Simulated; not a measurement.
# CrAgSe2: which magnetic order is lowest

Does CrAgSe2 prefer parallel or opposed moments?

Calculated with an electronic-structure code; PBEsol with U = 3.5 eV on Cr d; plane-wave spin-polarised DFT, collinear, default PAW files, self-consistent single point.

**What experiment says.**

“The planar triangular S=3/2 magnet AgCrSe2: magnetic frustration, short range correlations, and field tuned anisotropic cycloidal magnetic order” (2021, arxiv:2109.02582) reports for AgCrSe2, hexagonal delafossite-type, polar R3m, by neutron powder diffraction, Rietveld refinement (polycrystalline powder, 1.5 K): moment (ordered Cr moment) 2.53 ± 0.05 μB [ordered moment reduced below the saturation value, possibly by structural disorder or …].

Most raw output is cut from this account.

### 1. The starting structure

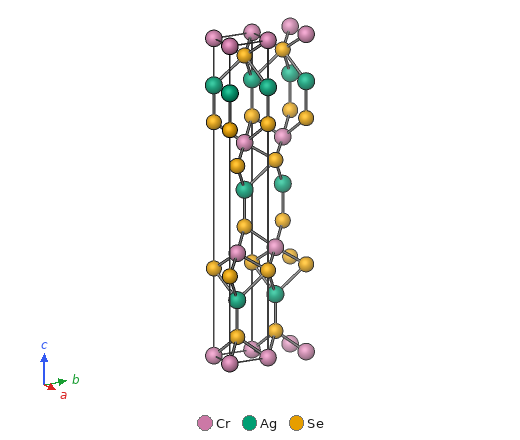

The starting structure, seen slightly off an axis (chromium pink, silver teal, selenium orange). 1×2×1 cells are drawn. This picture shows the conventional cell, with its axes. Bonds to atoms that aren't drawn are left out. Some periodic images of atoms are drawn too.

### 2. Start 1: ferro +

The first start has every moment pointing the same way.

Contents of input.yaml:

```yaml
crystal:
  lattice:
    - [1.841, 1.0629018456, 7.0766666667]
    - [-1.841, 1.0629018456, 7.0766666667]
    - [0.0, -2.1258036912, 7.0766666667]
  atoms:
    - { symbol: Cr, position: [0.0, 0.0, 0.0], spin: 3.0 }
    - { symbol: Ag, position: [0.148, 0.148, 0.148] }
    - { symbol: Se, position: [0.264, 0.264, 0.264] }
    - { symbol: Se, position: [0.725, 0.725, 0.725] }
magnetization:
  spin_polarized: true
kpoints:
  mp_grid: { grid: [10, 10, 10] }
hamiltonian:
  xc: pbesol
  hubbard: { sites: [{ species: Cr, l: d, u_eff: 3.5 }] }
scf:
  occupations: { method: fermi_dirac, width: 0.05 }
checkpoint:
  write: ground.run
  compress: false
  write_wavefunctions: false
  write_every: 100000
```

Launch:

```
$ dft run input.yaml --threads 4 --pin off --max-ram 8192MiB --backend cpu --events-out ev --progress --plain --runs-dir out
```

Wall time 33 s (4 threads of Arm Neoverse V1, shared host); peak memory 0.91 GiB; 2.1 min of CPU time.

Site moment by atom:

| atom | site moment (μB) |
| --- | --- |
| Cr1 | 3.10 |
| Ag2 | -0.03 |
| Se3 | -0.20 |
| Se4 | -0.13 |

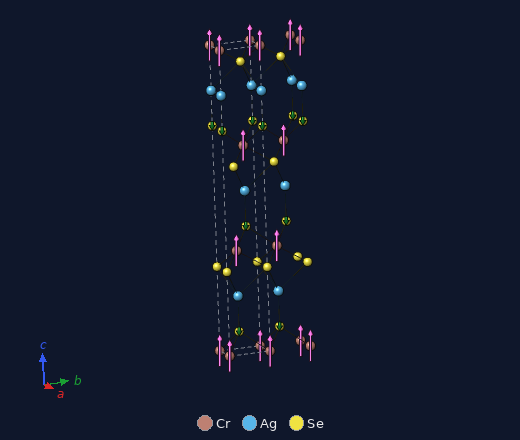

Site moment as arrows, the longest 3.10 μB. Up and down stand for the sign. Arrows give size and sign along the axis of quantisation, drawn up and down the page. Each arrow also spans its atom, so small moments look longer than they are. The two directions have two colours. Bonds to atoms that aren't drawn are left out. 1×2×1 conventional cells are drawn. Some periodic images of atoms are drawn too.

The run ends ferromagnetic, with moments up to 3.10 μB.

### 3. Start 2: antiferro q=(0,0,1/2) +−

Wavevectors q are in fractions of the reciprocal vectors of the first cell as typed.

Now an order with opposed moments, at the same cutoff and smearing.

The shells start from the occupation matrices of the lowest run so far, in the hope that the orders share one orbital state.

This order needs a doubled cell of 8 atoms.

Contents of input.yaml:

```yaml
crystal:
  lattice:
    - [1.841, 1.0629018456, 7.0766666667]
    - [-1.841, 1.0629018456, 7.0766666667]
    - [0.0, -4.2516073824, 14.1533333334]
  atoms:
    - { symbol: Cr, position: [0.0, 0.0, 0.0], spin: 3.0 }
    - { symbol: Cr, position: [0.0, 0.0, 0.5], spin: -3.0 }
    - { symbol: Ag, position: [0.148, 0.148, 0.074] }
    - { symbol: Ag, position: [0.148, 0.148, 0.574] }
    - { symbol: Se, position: [0.264, 0.264, 0.132] }
    - { symbol: Se, position: [0.264, 0.264, 0.632] }
    - { symbol: Se, position: [0.725, 0.725, 0.3625] }
    - { symbol: Se, position: [0.725, 0.725, 0.8625] }
magnetization:
  spin_polarized: true
kpoints:
  mp_grid: { grid: [10, 10, 5] }
hamiltonian:
  xc: pbesol
  hubbard:
    occupation_matrices:
      a0_more:
        matrix:
          - [0.984, 0.0, 0.0, 0.0, 0.0]
          - [0.0, 0.7149, 0.0, 0.0, 0.1808]
          - [0.0, 0.0, 0.7149, 0.1808, 0.0]
          - [0.0, 0.0, 0.1808, 0.8649, 0.0]
          - [0.0, 0.1808, 0.0, 0.0, 0.8649]
      a0_less:
        matrix:
          - [0.0608, 0.0, 0.0, 0.0, 0.0]
          - [0.0, 0.1772, 0.0, 0.0, -0.0829]
          - [0.0, 0.0, 0.1772, -0.0829, 0.0]
          - [0.0, 0.0, -0.0829, 0.117, 0.0]
          - [0.0, -0.0829, 0.0, 0.0, 0.117]
    sites:
      - { site: 0, l: d, u_eff: 3.5, starting_ns: [{ spin: up, occupation_matrix: a0_more }, { spin: down, occupation_matrix: a0_less }] }
      - { site: 1, l: d, u_eff: 3.5, starting_ns: [{ spin: up, occupation_matrix: a0_less }, { spin: down, occupation_matrix: a0_more }] }
scf:
  occupations: { method: fermi_dirac, width: 0.05 }
  lower_state_search: "off"
checkpoint:
  write: ground.run
  compress: false
  write_wavefunctions: false
  write_every: 100000
output:
  write_density: true
  write_potential: true
  elf: true
  volumetric_format: npy
```

The job ended after 1.9 min (4 threads; peak memory 2.7 GiB).

Site moment by atom:

| atom | site moment (μB) |
| --- | --- |
| Cr1 | 3.04 |
| Cr2 | -3.04 |
| Ag3 | 0.00 |
| Ag4 | 0.00 |
| Se5 | -0.06 |
| Se6 | 0.06 |
| Se7 | 0.04 |
| Se8 | -0.04 |

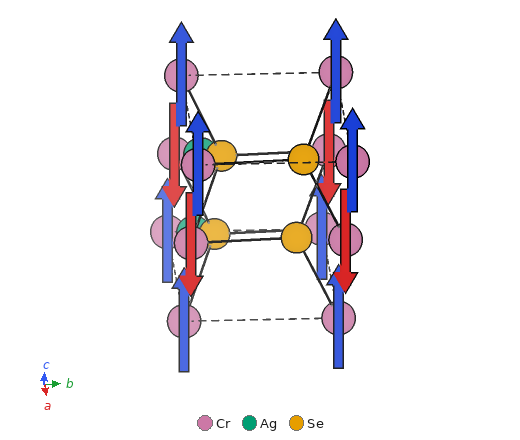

Site moment as arrows, the longest 3.04 μB. Up and down stand for the sign. Arrows give size and sign along the axis of quantisation, drawn up and down the page. The two directions have two colours. Bonds to atoms that aren't drawn are left out. Some periodic images of atoms are drawn too.

The run ends antiferromagnetic, with moments up to 3.04 μB, 14.8 meV an atom above the first run in free energy.

### 4. Energies of the orders

Lowest of the starts tried; no proof of the ground state. Ranking, by row:

| typed order | final state | order kept | energy over the lowest (meV an atom) | energy (meV a magnetic atom) | largest moment (μB) | net moment (μB a cell) | atoms |
| --- | --- | --- | --- | --- | --- | --- | --- |
| ferro + | ferromagnetic | yes | 0 | 0 | 3.098 | 3.003 | 4 |
| antiferro q=(0,0,1/2) +- | antiferromagnetic | yes | 14.83 | 59.31 | 3.038 | 0 | 8 |

### 5. Results

| Item | Value |
| --- | --- |
| lowest state found | ferromagnetic (typed ferro +) |
| largest site moment in that state | 3.10 μB |
| net moment a cell in that state | 3 μB |
| next state | antiferromagnetic, 59.3 meV a magnetic atom higher |

**Reading.** Of the runs that finished, the ferromagnetic state from the start «ferro +» lies lowest, with moments up to 3.10 μB, 59 meV a magnetic atom below the next, an antiferromagnetic state. The moments on Cr change by no more than 2 % between the orders, so they keep their size.

**Limits.** Only free energies at a smearing of 0.05 eV are compared; with states at the Fermi level the differences shift at zero width. Only 2 distinct collinear end states were compared; further patterns, canted and longer-period orders are not in the ranking. Computed site moments are spin alone, inside a sphere; measured ones hold the orbital part as well. The cell is a database entry; whether it is the phase that this substance takes at low temperature was not checked, so the results belong to this structure alone. This state has no gap, for one spin at least. Whether the real crystal is a metal was not checked: correlation or a distortion that this level or cell lacks can open a gap in such compounds, and a U can create order in a metal.

Computed beside measured:

| quantity | measured | PBEsol with U = 3.5 eV on Cr d |
| --- | --- | --- |
| moment (Cr) (μB) | 2.53 | 3.10 (+22.5 %) |

Measured values from arxiv:2109.02582 (2021).

Verdict: The moment is off by +22.5 %. No cell relaxation is part of this session.

[Logs and program files are shortened in this print: banners, set-up blocks, solver, clock and traceback lines can be left out without a mark of their own.]

[Logs are printed without paths, hosts, clocks, repeated set-up lines and the standing remarks that a program may print on its own settings, such as how far it seeks lower states.]

[Hosts, paths, dates, database ids (printed as entryN), source tags and the programs' standing remarks are cut or masked in the printed files.]

[Where a cell is said to come from a database of computed structures, the database is the Materials Project.]
